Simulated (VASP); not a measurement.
# How the atoms sit in TiC

TiC (space group Fm3̄m, No. 225); a = 4.294 Å. Cell and atoms were relaxed with PBEsol in VASP.

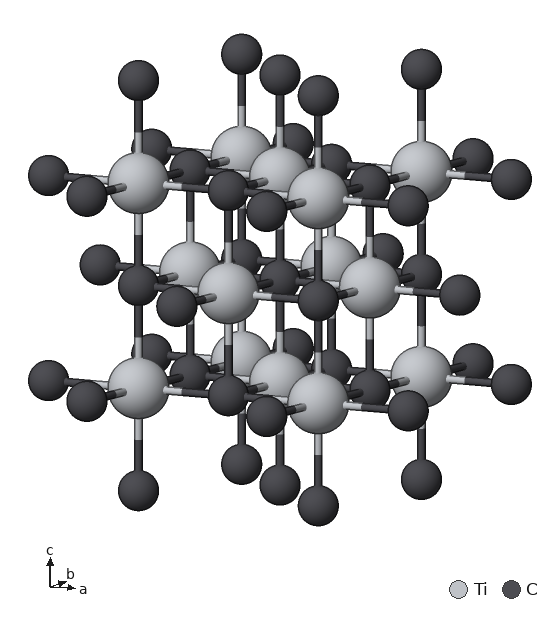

Atoms beyond the cell are drawn where they complete the neighbours of those inside.

**By how many C atoms is Ti surrounded, and in which shape?** Six C, at the corners of a regular octahedron, 2.15 Å away.

**And seen from C: to which atoms is it bound?** To six Ti.

**Which formula do these two numbers give?** Each Ti has 6 bonds to C and each C has 6 to Ti, so there is 6/6 = 1 C for each Ti: TiC.

Run time: 1.8 min on 4 MPI ranks of AMD EPYC 7R43 (Zen 3), shared host (VASP, cell relaxation, PBEsol, TiC, 2 atoms, k-mesh 24×24×24, cutoff 520 eV).
